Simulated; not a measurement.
# Free energy of SiC against volume

Moissanite 3C (SiC, space group F4̄3m, No. 216). Phonons at six volumes (LDA) give the vibrational free energy that is added to the static energy. Triangles mark the minima; the curves are shifted so that they don't overlap.

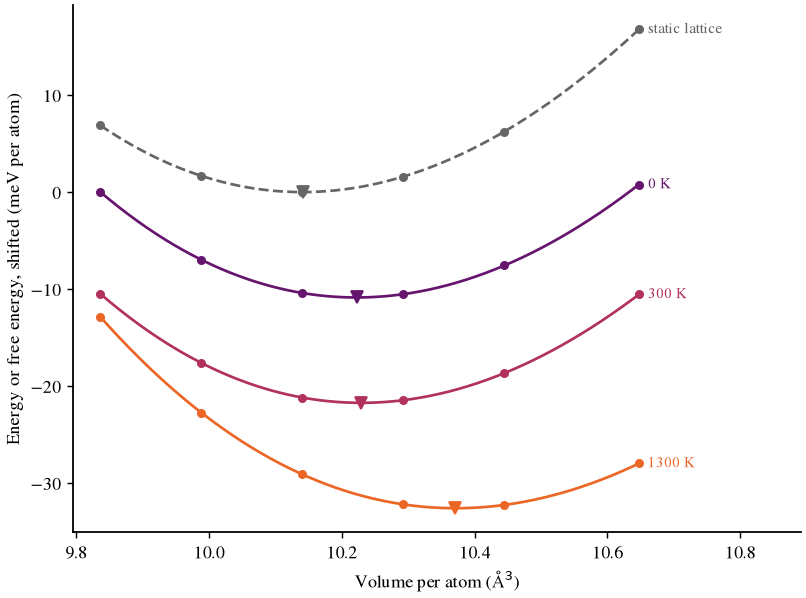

Zero-point vibrations alone move the best volume from 10.14 to 10.22 Å³ per atom, by 0.80 %. At 1300 K the minimum lies at 10.37 Å³, 1.5 % above that at 0 K. Where phonons soften on expansion, a larger volume gains entropy, and with temperature that outweighs the elastic cost.

Values given without a source come from calculations.

The run (DFPT phonons, LDA, SiC, 2 atoms, k-mesh 12×12×12, cutoff 420 eV, q-mesh 4×4×4) took 48 s on 4 threads of Arm Neoverse V2, shared host.
